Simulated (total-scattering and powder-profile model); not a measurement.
# Ripples and resolution in the pair distribution function of TiOF₂

TiOF₂ in the tetragonal space group P4₂/mmc, a = 3.805 Å and c = 7.894 Å (computed by DFT). G(r) was computed from the structure for X-rays, with the data cut at Q = 8, 12 and 30 Å⁻¹.

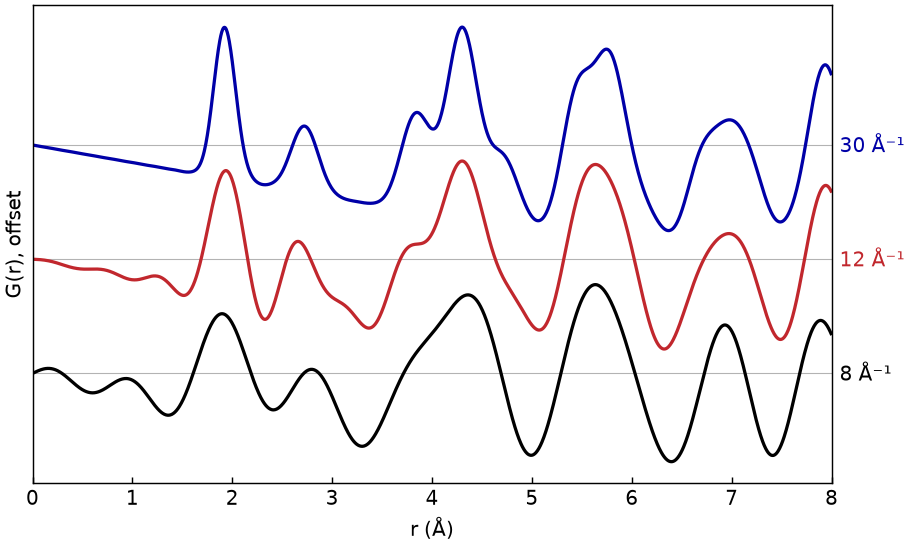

Two distances can be told apart only if they differ by about π/Q_max, which is 0.39 Å at 8 Å⁻¹ and 0.10 Å at 30 Å⁻¹. Thermal motion sets another limit: the pairs at the first distance alone give a peak about 0.24 Å wide, however far the data go. The cut also leaves ripples around every peak, with a period of about 2π/Q_max, 0.79 Å in the lowest curve. They are no distances, though they look like small peaks. The run says nothing on whether this crystal structure is the stable one.
